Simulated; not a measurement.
# SiClO (quartet): SPW92, PBE, r2SCAN, PBE0, B3LYP over vertical spin and charge gaps and displaced geometries, cc-pVDZ

Aim: run SiClO (quartet) with these functionals over vertical spin and charge gaps and displaced geometries, and hold them against the top wave-function level at the same points.

Program: an electronic-structure code, Gaussian basis. Level of theory: cc-pVDZ, all electrons in the functionals. These are calculated values, not measurements.

To be run: SPW92, PBE, r2SCAN, PBE0, B3LYP, at charge 0, quartet; charge 0, doublet; charge 0, sextet; charge 1, triplet; charge 1, quintet; displaced geometry v1; displaced geometry v2 (not every functional at every point).

31 further runs of the same task are left out: 6 for a known fault of the program, 11 that didn't finish, 14 set aside as unsound or not needed. Runs told in other sessions of the task aren't counted.

### Step 1. The system

The geometry is a PBE0/def2-TZVP stationary point (not a proven minimum).

3 atoms, charge 0, spin multiplicity 4.

Atoms are counted from 1 here; the program's logs count them from 0.

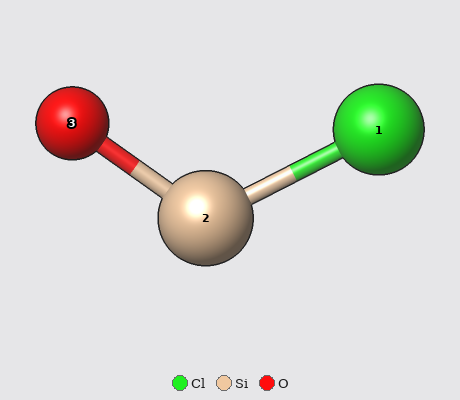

The structure; chlorine green, silicon light orange, oxygen red; atoms are numbered from 1 in the order of the file.

Coordinates:

```xyz
3

Cl    0.00000   -0.18259    1.31791
Si    0.00000    0.55943   -0.58980
O     0.00000   -0.57742   -1.88502
```

No dispersion term is added. B3LYP takes the VWN-RPA correlation.

The geometry shown and the zero of energy belong to the point charge 0, quartet. The yardstick, UCCSDT(Q), and other wave-function levels (R restricted, U unrestricted, valence and pair active spaces) come from earlier runs.

### Step 2. SPW92, charge 0, quartet

Input file in.yaml:

```yaml
crystal:
  periodic: [false, false, false]
  atoms:
    - {symbol: Cl, position_ang: [0.000000, -0.182593, 1.317915]}
    - {symbol: Si, position_ang: [0.000000, 0.559430, -0.589798]}
    - {symbol: O, position_ang: [0.000000, -0.577421, -1.885025]}
basis:
  gaussian: {orbitals: cc-pVDZ}
magnetization: {spin_polarized: true, initial_magnetization: 3}
hamiltonian: {xc: {name: SPW92}}
```

Command:

```sh
$ dft run in.yaml --threads 1 --pin off --events-out ev --progress --plain --max-ram 2393MiB
```

Log, cut to the lines that bear on the results:

```text
Functional definition: SPW92
  name "SPW92"
  cite "Dirac, Proc. Camb. Phil. Soc. 26, 376 (1930) doi:10.1017/S0305004100016108"
  cite "Slater, Phys. Rev. 81, 385 (1951) doi:10.1103/PhysRev.81.385"
  cite "Perdew & Wang, Phys. Rev. B 45, 13244 (1992) doi:10.1103/PhysRevB.45.13244"
[...]
508 factors; integrals over basis functions are off by at most 6.9e-4 eV
[...]
mean field -22356.72521981 eV, -821.5944978955 hartree, gradient 4.5e-6 eV, S^2 3.752962; 6 other end points of the search recorded, 0 dependent functions left out
reference -22356.72524358 eV, -821.5944987688 hartree; 21, 18 occupied and 29, 32 virtual orbitals, 508 factors
Total energy: -22356.72524358 eV, -821.5944987688 hartree
```

It took 3.8 s on 1 thread of Arm Neoverse V1, shared host.

From the report: ⟨S²⟩ of the determinant 3.753 (pure quartet: 3.75).

### Step 3. SPW92, charge 0, doublet

Changes to in.yaml since step 2:

```diff
@@ -8,3 +8,3 @@
   gaussian: {orbitals: cc-pVDZ}
-magnetization: {spin_polarized: true, initial_magnetization: 3}
+magnetization: {spin_polarized: true, initial_magnetization: 1}
 hamiltonian: {xc: {name: SPW92}}
```

Launched as before.

Log, cut to the lines that bear on the results:

```text
Functional definition: SPW92
  name "SPW92"
  cite "Dirac, Proc. Camb. Phil. Soc. 26, 376 (1930) doi:10.1017/S0305004100016108"
  cite "Slater, Phys. Rev. 81, 385 (1951) doi:10.1103/PhysRev.81.385"
  cite "Perdew & Wang, Phys. Rev. B 45, 13244 (1992) doi:10.1103/PhysRevB.45.13244"
[...]
508 factors; integrals over basis functions are off by at most 6.9e-4 eV
[...]
mean field -22360.49589165 eV, -821.7330675296 hartree, gradient 8.4e-5 eV, S^2 0.752587; 4 other end points of the search recorded, 0 dependent functions left out
reference -22360.49591457 eV, -821.7330683719 hartree; 20, 19 occupied and 30, 31 virtual orbitals, 508 factors
Total energy: -22360.49591457 eV, -821.7330683719 hartree
```

Run time: 2.3 s. Hardware: 1 thread of Arm Neoverse V1, shared host.

From the report: ⟨S²⟩ of the determinant 0.753 (pure doublet: 0.75).

From charge 0, quartet: -87.0 kcal/mol.

### Step 4. SPW92, charge 0, sextet

Changes to in.yaml since step 3:

```diff
@@ -8,3 +8,3 @@
   gaussian: {orbitals: cc-pVDZ}
-magnetization: {spin_polarized: true, initial_magnetization: 1}
+magnetization: {spin_polarized: true, initial_magnetization: 5}
 hamiltonian: {xc: {name: SPW92}}
```

Same command.

Log, cut to the lines that bear on the results:

```text
Functional definition: SPW92
  name "SPW92"
  cite "Dirac, Proc. Camb. Phil. Soc. 26, 376 (1930) doi:10.1017/S0305004100016108"
  cite "Slater, Phys. Rev. 81, 385 (1951) doi:10.1103/PhysRev.81.385"
  cite "Perdew & Wang, Phys. Rev. B 45, 13244 (1992) doi:10.1103/PhysRevB.45.13244"
[...]
508 factors; integrals over basis functions are off by at most 6.9e-4 eV
[...]
mean field -22349.60486662 eV, -821.3328297421 hartree, gradient 1.0e-5 eV, S^2 8.753241; 12 other end points of the search recorded, 0 dependent functions left out
reference -22349.60489127 eV, -821.3328306478 hartree; 22, 17 occupied and 28, 33 virtual orbitals, 508 factors
Total energy: -22349.60489127 eV, -821.3328306478 hartree
```

Run time: 4.6 s. Hardware: 1 thread of Arm Neoverse V1, shared host.

From the report: ⟨S²⟩ of the determinant 8.753 (pure sextet: 8.75).

From charge 0, quartet: +164.2 kcal/mol.

### Step 5. SPW92, charge 1, quintet

Changes to in.yaml since step 4:

```diff
@@ -8,3 +8,4 @@
   gaussian: {orbitals: cc-pVDZ}
-magnetization: {spin_polarized: true, initial_magnetization: 5}
+total_charge: 1
+magnetization: {spin_polarized: true, initial_magnetization: 4}
 hamiltonian: {xc: {name: SPW92}}
```

The command is unchanged.

Log, cut to the lines that bear on the results:

```text
Functional definition: SPW92
  name "SPW92"
  cite "Dirac, Proc. Camb. Phil. Soc. 26, 376 (1930) doi:10.1017/S0305004100016108"
  cite "Slater, Phys. Rev. 81, 385 (1951) doi:10.1103/PhysRev.81.385"
  cite "Perdew & Wang, Phys. Rev. B 45, 13244 (1992) doi:10.1103/PhysRevB.45.13244"
[...]
508 factors; integrals over basis functions are off by at most 6.9e-4 eV
[...]
mean field -22344.97646915 eV, -821.1627392722 hartree, gradient 2.2e-5 eV, S^2 6.004336; 12 other end points of the search recorded, 0 dependent functions left out
reference -22344.97649307 eV, -821.1627401511 hartree; 21, 17 occupied and 29, 33 virtual orbitals, 508 factors
Total energy: -22344.97649307 eV, -821.1627401511 hartree
```

It took 4.5 s on 1 thread of Arm Neoverse V1, shared host.

From the report: ⟨S²⟩ of the determinant 6.004 (pure quintet: 6.00).

From charge 0, quartet: +270.9 kcal/mol.

### Step 6. PBE, charge 0, quartet

Changes to in.yaml since step 5:

```diff
@@ -8,4 +8,4 @@
   gaussian: {orbitals: cc-pVDZ}
-total_charge: 1
-magnetization: {spin_polarized: true, initial_magnetization: 4}
-hamiltonian: {xc: {name: SPW92}}
+magnetization: {spin_polarized: true, initial_magnetization: 3}
+hamiltonian: {xc: {name: PBE}}
+output: {orbitals: {seedname: orbitals}}
```

The command is unchanged.

Log, cut to the lines that bear on the results:

```text
Functional definition: PBE
  name "PBE"
  cite "Perdew, Burke & Ernzerhof, Phys. Rev. Lett. 77, 3865 (1996) doi:10.1103/PhysRevLett.77.3865"
  parent pbe
[...]
508 factors; integrals over basis functions are off by at most 6.9e-4 eV
[...]
mean field -22432.54649916 eV, -824.3808785180 hartree, gradient 5.2e-6 eV, S^2 3.753523; 6 other end points of the search recorded, 0 dependent functions left out
reference -22432.54652686 eV, -824.3808795358 hartree; 21, 18 occupied and 29, 32 virtual orbitals, 508 factors
Total energy: -22432.54652686 eV, -824.3808795358 hartree
```

Run time: 7.5 s. Hardware: 1 thread of Arm Neoverse V1, shared host.

From the report: ⟨S²⟩ of the determinant 3.754 (pure quartet: 3.75).

### Step 7. PBE, charge 0, doublet

Changes to in.yaml since step 6:

```diff
@@ -8,3 +8,3 @@
   gaussian: {orbitals: cc-pVDZ}
-magnetization: {spin_polarized: true, initial_magnetization: 3}
+magnetization: {spin_polarized: true, initial_magnetization: 1}
 hamiltonian: {xc: {name: PBE}}
```

Launched as before.

Log, cut to the lines that bear on the results:

```text
Functional definition: PBE
  name "PBE"
  cite "Perdew, Burke & Ernzerhof, Phys. Rev. Lett. 77, 3865 (1996) doi:10.1103/PhysRevLett.77.3865"
  parent pbe
[...]
508 factors; integrals over basis functions are off by at most 6.9e-4 eV
[...]
mean field -22435.98988515 eV, -824.5074206192 hartree, gradient 2.4e-5 eV, S^2 0.754530; 4 other end points of the search recorded, 0 dependent functions left out
reference -22435.98990957 eV, -824.5074215165 hartree; 20, 19 occupied and 30, 31 virtual orbitals, 508 factors
Total energy: -22435.98990957 eV, -824.5074215165 hartree
```

Run time: 4.9 s. Hardware: 1 thread of Arm Neoverse V1, shared host.

From the report: ⟨S²⟩ of the determinant 0.755 (pure doublet: 0.75).

From charge 0, quartet: -79.4 kcal/mol.

### Step 8. PBE, charge 0, sextet

Changes to in.yaml since step 7:

```diff
@@ -8,3 +8,3 @@
   gaussian: {orbitals: cc-pVDZ}
-magnetization: {spin_polarized: true, initial_magnetization: 1}
+magnetization: {spin_polarized: true, initial_magnetization: 5}
 hamiltonian: {xc: {name: PBE}}
```

Same command.

Log, cut to the lines that bear on the results:

```text
Functional definition: PBE
  name "PBE"
  cite "Perdew, Burke & Ernzerhof, Phys. Rev. Lett. 77, 3865 (1996) doi:10.1103/PhysRevLett.77.3865"
  parent pbe
[...]
508 factors; integrals over basis functions are off by at most 6.9e-4 eV
[...]
mean field -22425.48504156 eV, -824.1213747377 hartree, gradient 6.6e-6 eV, S^2 8.753887; 11 other end points of the search recorded, 0 dependent functions left out
reference -22425.48507233 eV, -824.1213758685 hartree; 22, 17 occupied and 28, 33 virtual orbitals, 508 factors
Total energy: -22425.48507233 eV, -824.1213758685 hartree
```

Run time: 11 s. Hardware: 1 thread of Arm Neoverse V1, shared host.

From the report: ⟨S²⟩ of the determinant 8.754 (pure sextet: 8.75).

From charge 0, quartet: +162.8 kcal/mol.

### Step 9. PBE, charge 1, triplet

Changes to in.yaml since step 8:

```diff
@@ -8,3 +8,4 @@
   gaussian: {orbitals: cc-pVDZ}
-magnetization: {spin_polarized: true, initial_magnetization: 5}
+total_charge: 1
+magnetization: {spin_polarized: true, initial_magnetization: 2}
 hamiltonian: {xc: {name: PBE}}
```

The command is unchanged.

Log, cut to the lines that bear on the results:

```text
Functional definition: PBE
  name "PBE"
  cite "Perdew, Burke & Ernzerhof, Phys. Rev. Lett. 77, 3865 (1996) doi:10.1103/PhysRevLett.77.3865"
  parent pbe
[...]
508 factors; integrals over basis functions are off by at most 6.9e-4 eV
[...]
mean field -22425.44048093 eV, -824.1197371645 hartree, gradient 2.7e-6 eV, S^2 2.005624; 6 other end points of the search recorded, 0 dependent functions left out
reference -22425.44050566 eV, -824.1197380734 hartree; 20, 18 occupied and 30, 32 virtual orbitals, 508 factors
Total energy: -22425.44050566 eV, -824.1197380734 hartree
```

Wall time 6 s (1 thread of Arm Neoverse V1, shared host).

From the report: ⟨S²⟩ of the determinant 2.006 (pure triplet: 2.00).

From charge 0, quartet: +163.9 kcal/mol.

### Step 10. PBE, charge 1, quintet

Changes to in.yaml since step 9:

```diff
@@ -9,3 +9,3 @@
 total_charge: 1
-magnetization: {spin_polarized: true, initial_magnetization: 2}
+magnetization: {spin_polarized: true, initial_magnetization: 4}
 hamiltonian: {xc: {name: PBE}}
```

Same command.

Log, cut to the lines that bear on the results:

```text
Functional definition: PBE
  name "PBE"
  cite "Perdew, Burke & Ernzerhof, Phys. Rev. Lett. 77, 3865 (1996) doi:10.1103/PhysRevLett.77.3865"
  parent pbe
[...]
508 factors; integrals over basis functions are off by at most 6.9e-4 eV
[...]
mean field -22420.91346497 eV, -823.9533723966 hartree, gradient 4.2e-6 eV, S^2 6.005425; 13 other end points of the search recorded, 0 dependent functions left out
reference -22420.91349327 eV, -823.9533734368 hartree; 21, 17 occupied and 29, 33 virtual orbitals, 508 factors
Total energy: -22420.91349327 eV, -823.9533734368 hartree
```

Wall time 11 s (1 thread of Arm Neoverse V1, shared host).

From the report: ⟨S²⟩ of the determinant 6.005 (pure quintet: 6.00).

From charge 0, quartet: +268.3 kcal/mol.

### Step 11. PBE, displaced geometry v1

Input file in.yaml:

```yaml
crystal:
  periodic: [false, false, false]
  atoms:
    - {symbol: Cl, position_ang: [-0.009186, -0.185576, 1.332669]}
    - {symbol: Si, position_ang: [-0.010020, 0.540304, -0.586198]}
    - {symbol: O, position_ang: [0.037944, -0.537237, -1.924038]}
basis:
  gaussian: {orbitals: cc-pVDZ}
magnetization: {spin_polarized: true, initial_magnetization: 3}
hamiltonian: {xc: {name: PBE}}
output: {orbitals: {seedname: orbitals}}
```

Launched as before.

Log, cut to the lines that bear on the results:

```text
Functional definition: PBE
  name "PBE"
  cite "Perdew, Burke & Ernzerhof, Phys. Rev. Lett. 77, 3865 (1996) doi:10.1103/PhysRevLett.77.3865"
  parent pbe
[...]
508 factors; integrals over basis functions are off by at most 7.1e-4 eV
[...]
mean field -22432.53985093 eV, -824.3806341999 hartree, gradient 6.9e-6 eV, S^2 3.753498; 6 other end points of the search recorded, 0 dependent functions left out
reference -22432.53987857 eV, -824.3806352159 hartree; 21, 18 occupied and 29, 32 virtual orbitals, 508 factors
Total energy: -22432.53987857 eV, -824.3806352159 hartree
```

Wall time 7 s (1 thread of Arm Neoverse V1, shared host).

From the report: ⟨S²⟩ of the determinant 3.753 (pure quartet: 3.75).

From charge 0, quartet: +0.2 kcal/mol.

### Step 12. PBE, displaced geometry v2

Input file in.yaml:

```yaml
crystal:
  periodic: [false, false, false]
  atoms:
    - {symbol: Cl, position_ang: [0.075971, -0.180712, 1.313135]}
    - {symbol: Si, position_ang: [-0.088903, 0.569685, -0.582985]}
    - {symbol: O, position_ang: [-0.012283, -0.599590, -1.886392]}
basis:
  gaussian: {orbitals: cc-pVDZ}
magnetization: {spin_polarized: true, initial_magnetization: 3}
hamiltonian: {xc: {name: PBE}}
output: {orbitals: {seedname: orbitals}}
```

Launched as before.

Log, cut to the lines that bear on the results:

```text
Functional definition: PBE
  name "PBE"
  cite "Perdew, Burke & Ernzerhof, Phys. Rev. Lett. 77, 3865 (1996) doi:10.1103/PhysRevLett.77.3865"
  parent pbe
[...]
508 factors; integrals over basis functions are off by at most 6.9e-4 eV
[...]
mean field -22432.57440463 eV, -824.3819040252 hartree, gradient 4.2e-6 eV, S^2 3.753683; 6 other end points of the search recorded, 0 dependent functions left out
reference -22432.57443222 eV, -824.3819050392 hartree; 21, 18 occupied and 29, 32 virtual orbitals, 508 factors
Total energy: -22432.57443222 eV, -824.3819050392 hartree
```

Run time: 8 s. Hardware: 1 thread of Arm Neoverse V1, shared host.

From the report: ⟨S²⟩ of the determinant 3.754 (pure quartet: 3.75).

From charge 0, quartet: -0.6 kcal/mol.

### Step 13. r2SCAN, charge 0, quartet

Input file in.yaml:

```yaml
crystal:
  periodic: [false, false, false]
  atoms:
    - {symbol: Cl, position_ang: [0.000000, -0.182593, 1.317915]}
    - {symbol: Si, position_ang: [0.000000, 0.559430, -0.589798]}
    - {symbol: O, position_ang: [0.000000, -0.577421, -1.885025]}
basis:
  gaussian: {orbitals: cc-pVDZ}
magnetization: {spin_polarized: true, initial_magnetization: 3}
hamiltonian: {xc: {name: r2SCAN}}
```

Same command.

Log, cut to the lines that bear on the results:

```text
Functional definition: r2SCAN
  name "r2SCAN"
  cite "Furness, Kaplan, Ning, Perdew & Sun, J. Phys. Chem. Lett. 11, 8208 (2020) doi:10.1021/acs.jpclett.0c02405"
  cite "Furness, Kaplan, Ning, Perdew & Sun, J. Phys. Chem. Lett. 11, 9248 (2020) doi:10.1021/acs.jpclett.0c03077"
  parent r2scan
[...]
508 factors; integrals over basis functions are off by at most 6.9e-4 eV
[...]
mean field -22441.47102512 eV, -824.7088487979 hartree, gradient 2.9e-6 eV, S^2 3.757529; 4 other end points of the search recorded, 0 dependent functions left out
reference -22441.47103346 eV, -824.7088491044 hartree; 21, 18 occupied and 29, 32 virtual orbitals, 508 factors
Total energy: -22441.47103346 eV, -824.7088491044 hartree
```

Run time: 19 s. Hardware: 1 thread of Arm Neoverse V1, shared host.

From the report: ⟨S²⟩ of the determinant 3.758 (pure quartet: 3.75).

### Step 14. r2SCAN, charge 0, doublet

Changes to in.yaml since step 13:

```diff
@@ -8,3 +8,3 @@
   gaussian: {orbitals: cc-pVDZ}
-magnetization: {spin_polarized: true, initial_magnetization: 3}
+magnetization: {spin_polarized: true, initial_magnetization: 1}
 hamiltonian: {xc: {name: r2SCAN}}
```

The command is unchanged.

Log, cut to the lines that bear on the results:

```text
Functional definition: r2SCAN
  name "r2SCAN"
  cite "Furness, Kaplan, Ning, Perdew & Sun, J. Phys. Chem. Lett. 11, 8208 (2020) doi:10.1021/acs.jpclett.0c02405"
  cite "Furness, Kaplan, Ning, Perdew & Sun, J. Phys. Chem. Lett. 11, 9248 (2020) doi:10.1021/acs.jpclett.0c03077"
  parent r2scan
[...]
508 factors; integrals over basis functions are off by at most 6.9e-4 eV
[...]
mean field -22444.51343776 eV, -824.8206554002 hartree, gradient 5.8e-5 eV, S^2 0.762628; 2 other end points of the search recorded, 0 dependent functions left out
reference -22444.51344516 eV, -824.8206556719 hartree; 20, 19 occupied and 30, 31 virtual orbitals, 508 factors
Total energy: -22444.51344516 eV, -824.8206556719 hartree
```

Run time: 6.5 s. Hardware: 1 thread of Arm Neoverse V1, shared host.

From the report: ⟨S²⟩ of the determinant 0.763 (pure doublet: 0.75).

From charge 0, quartet: -70.2 kcal/mol.

### Step 15. r2SCAN, charge 0, sextet

Changes to in.yaml since step 14:

```diff
@@ -8,3 +8,4 @@
   gaussian: {orbitals: cc-pVDZ}
-magnetization: {spin_polarized: true, initial_magnetization: 1}
+magnetization: {spin_polarized: true, initial_magnetization: 5}
 hamiltonian: {xc: {name: r2SCAN}}
+output: {forces: true}
```

Launched as before.

Log:

```text
Functional definition: r2SCAN
  name "r2SCAN"
  cite "Furness, Kaplan, Ning, Perdew & Sun, J. Phys. Chem. Lett. 11, 8208 (2020) doi:10.1021/acs.jpclett.0c02405"
  cite "Furness, Kaplan, Ning, Perdew & Sun, J. Phys. Chem. Lett. 11, 9248 (2020) doi:10.1021/acs.jpclett.0c03077"
  parent r2scan
  parameter k0 = 0.174
  parameter k1 = 0.065
  parameter a1 = 4.9479
  exchange = r2scan_x(k0 = k0, k1 = k1, a1 = a1)
  correlation = r2scan_c
508 factors; integrals over basis functions are off by at most 6.9e-4 eV
mean field evaluation 1: about -22415.9517 eV, gradient 5.2e1 eV
mean field evaluation 2: about -22169.9741 eV, gradient 1.6e2 eV
mean field evaluation 4: about -22429.9041 eV, gradient 2.5e1 eV
mean field evaluation 8: about -22433.2899 eV, gradient 1.2e1 eV
mean field evaluation 16: about -22434.2853 eV, gradient 1.0e-2 eV
mean field evaluation 32: about -22434.2853 eV, gradient 2.6e-6 eV
mean field evaluation 64: about -22434.2853 eV, gradient 6.7e-5 eV
mean field evaluation 96: about -22434.2173 eV, gradient 9.8e-1 eV
mean field evaluation 128: about -22433.8658 eV, gradient 2.0e0 eV
mean field -22434.28528159 eV, -824.4447775939 hartree, gradient 1.2e-5 eV, S^2 8.759303; 9 other end points of the search recorded, 0 dependent functions left out
the calculation of the forces begins
reference -22434.28529063 eV, -824.4447779258 hartree; 22, 17 occupied and 28, 33 virtual orbitals, 508 factors
Total energy: -22434.28529063 eV, -824.4447779258 hartree
Atom 0 at     0.000000    -0.182593     1.317915 Å, force    -0.000000    -0.401346     4.185730 eV/Å
Atom 1 at     0.000000     0.559430    -0.589798 Å, force     0.000000     3.890157     1.847653 eV/Å
Atom 2 at     0.000000    -0.577421    -1.885025 Å, force    -0.000000    -3.488811    -6.033383 eV/Å
Dipole moment:    -0.000000    -0.015869    -0.073531 e Å
```

Run time: 26 s. Hardware: 1 thread of Arm Neoverse V1, shared host.

From the report: ⟨S²⟩ of the determinant 8.759 (pure sextet: 8.75).

From charge 0, quartet: +165.7 kcal/mol.

### Step 16. r2SCAN, charge 1, triplet

Changes to in.yaml since step 15:

```diff
@@ -8,3 +8,4 @@
   gaussian: {orbitals: cc-pVDZ}
-magnetization: {spin_polarized: true, initial_magnetization: 5}
+total_charge: 1
+magnetization: {spin_polarized: true, initial_magnetization: 2}
 hamiltonian: {xc: {name: r2SCAN}}
```

Launched as before.

Log:

```text
Functional definition: r2SCAN
  name "r2SCAN"
  cite "Furness, Kaplan, Ning, Perdew & Sun, J. Phys. Chem. Lett. 11, 8208 (2020) doi:10.1021/acs.jpclett.0c02405"
  cite "Furness, Kaplan, Ning, Perdew & Sun, J. Phys. Chem. Lett. 11, 9248 (2020) doi:10.1021/acs.jpclett.0c03077"
  parent r2scan
  parameter k0 = 0.174
  parameter k1 = 0.065
  parameter a1 = 4.9479
  exchange = r2scan_x(k0 = k0, k1 = k1, a1 = a1)
  correlation = r2scan_c
508 factors; integrals over basis functions are off by at most 6.9e-4 eV
mean field evaluation 1: about -22409.0134 eV, gradient 6.9e1 eV
mean field evaluation 2: about -22183.6821 eV, gradient 1.5e2 eV
mean field evaluation 4: about -22425.9075 eV, gradient 3.7e1 eV
mean field evaluation 8: about -22434.0078 eV, gradient 2.2e0 eV
mean field evaluation 16: about -22434.0362 eV, gradient 1.2e-3 eV
mean field evaluation 32: about -22433.7781 eV, gradient 2.7e-2 eV
mean field -22434.03620970 eV, -824.4356243705 hartree, gradient 2.8e-6 eV, S^2 2.010726; 4 other end points of the search recorded, 0 dependent functions left out
the calculation of the forces begins
reference -22434.03621720 eV, -824.4356246463 hartree; 20, 18 occupied and 30, 32 virtual orbitals, 508 factors
Total energy: -22434.03621720 eV, -824.4356246463 hartree
Atom 0 at     0.000000    -0.182593     1.317915 Å, force    -0.000000     0.227013    -1.079093 eV/Å
Atom 1 at     0.000000     0.559430    -0.589798 Å, force     0.000000    -0.690822     0.227290 eV/Å
Atom 2 at     0.000000    -0.577421    -1.885025 Å, force    -0.000000     0.463809     0.851803 eV/Å
Dipole moment:    -0.000000     0.510322    -0.212934 e Å
```

Run time: 12 s. Hardware: 1 thread of Arm Neoverse V1, shared host.

From the report: ⟨S²⟩ of the determinant 2.011 (pure triplet: 2.00).

From charge 0, quartet: +171.5 kcal/mol.

[end of part 1 of 3]
